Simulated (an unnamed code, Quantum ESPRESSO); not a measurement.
## BaTe: heat capacity C_V against temperature, fitted and tested on a withheld row

System: BaTe, 1 Ba and 1 Te in the cell, space group Pm-3m. Cell as run: a = 4.124, b = 4.124, c = 4.124 Å, angles 90.0, 90.0, 90.0°, 2 atoms.

Method: DFT LDA, scalar-relativistic, plane waves, GBRV ultrasoft pseudopotentials (Quantum ESPRESSO 7.5). Settings shared by all rows: cutoff 40 Ry, 6×6×6 k-mesh, fixed occupations, 2×2×2 q-mesh, acoustic sum rule “crystal”, DOS mesh 11×11×11. QE GBRV and the unnamed code, PseudoDojo differ by 1.2 cm⁻¹ in the root mean square and by 2.8 cm⁻¹ at most, 2.4 % of the highest mode compared (acoustic modes at Γ left out; ph.x's values are those before the sum rule); the two use different potentials, and the cell was not relaxed for the second set. These are harmonic frequencies at zero temperature: anharmonic shifts and linewidths and thermal expansion are left out. Spin-orbit coupling is left out, which can matter for the heavy elements here.

Harmonic thermodynamic functions per atom, summed over the density of states scaled to three modes an atom; melting is ignored.

The table, with one value held back:

```csv
temperature (K),heat capacity C_V (J/mol-atom/K)
0,0.00
50,17.53
100,22.66
200,24.34
300,?
400,24.79
500,24.85
600,24.88
700,24.90
800,24.91
900,24.91
1000,24.92
```

What heat capacity C_V should the row at temperature = 300 K hold? Fit a suitable law to the other rows.

**Law.** At high temperature the harmonic heat capacity approaches 3R as C_V = 3R (1 − Θ²/20T² + b/T⁴), a parabola in 1/T², with Θ the second-moment Debye temperature. Only rows above 0.85 × 3R are used. In symbols, C_V = c0 + c1 w + c2 w², w = 10⁴/T², with heat capacity C_V in J/mol-atom/K.

**Fit.** Least squares on 9 rows gives c0 = 24.9464, c1 = -2.472 and c2 = 0.18552.

```csv
temperature (K),w,computed,fit,computed − fit
100,1,22.66,22.660,0.000
200,0.25,24.34,24.340,0.000
400,0.0625,24.79,24.793,-0.003
500,0.04,24.85,24.848,0.002
600,0.027778,24.88,24.878,0.002
700,0.020408,24.90,24.896,0.004
800,0.015625,24.91,24.908,0.002
900,0.012346,24.91,24.916,-0.006
1000,0.01,24.92,24.922,-0.002
```

The intercept, 24.95, stands against 3R = 24.94 J/(mol K). From the linear term, Θ = √(−20 × 10⁴ c1 / c0) = 141 K.

**Prediction.** At temperature = 300 K, w = 0.11111, so the law predicts 24.674 J/mol-atom/K. The computed value is 24.67 J/mol-atom/K, within one unit of its last digit of the prediction. The row lies between fitted rows, so this is an interpolation. The miss is of the size of the rounding of the printed values.

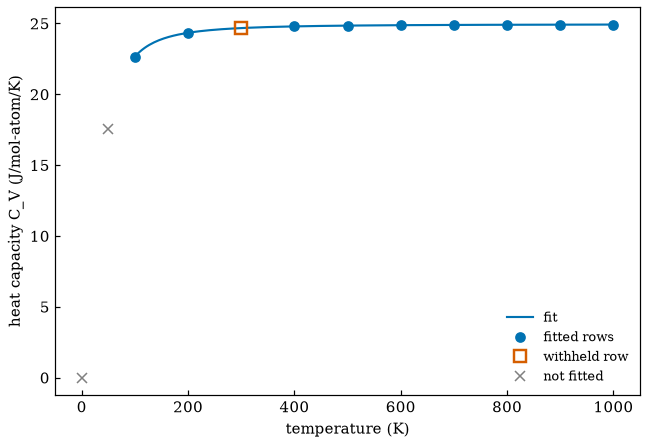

The rows, the fitted law and the withheld row.

Measured cost of this study's runs, whether or not they are used above (LDA, BaTe, 2 atoms, k-mesh 6×6×6, cutoff 40 Ry), on shared hosts:

| program | run | q-mesh | hardware | wall time |
| --- | --- | --- | --- | --- |
| Quantum ESPRESSO's pw.x | SCF | – | 4 MPI ranks of Arm Neoverse V2 | 4.9 s |
| Quantum ESPRESSO's ph.x | phonons by linear response | 2×2×2 | 4 MPI ranks of Arm Neoverse V2 | 2.8 min |
| Quantum ESPRESSO's matdyn.x | phonon density of states | 2×2×2 | 1 thread of Arm Neoverse V2 | 0.85 s |

Each time is that of one step. Some steps read the files of earlier runs, which need not all be listed here.

[Host names and launcher messages were left out of these logs when they were recorded.]

[Logs are printed without paths, hosts, clocks, repeated set-up lines and the standing remarks that a program may print on its own settings, such as how far it seeks lower states.]

[Hosts, paths, dates, database ids (printed as entryN), source tags and the programs' standing remarks are cut or masked in the printed files.]
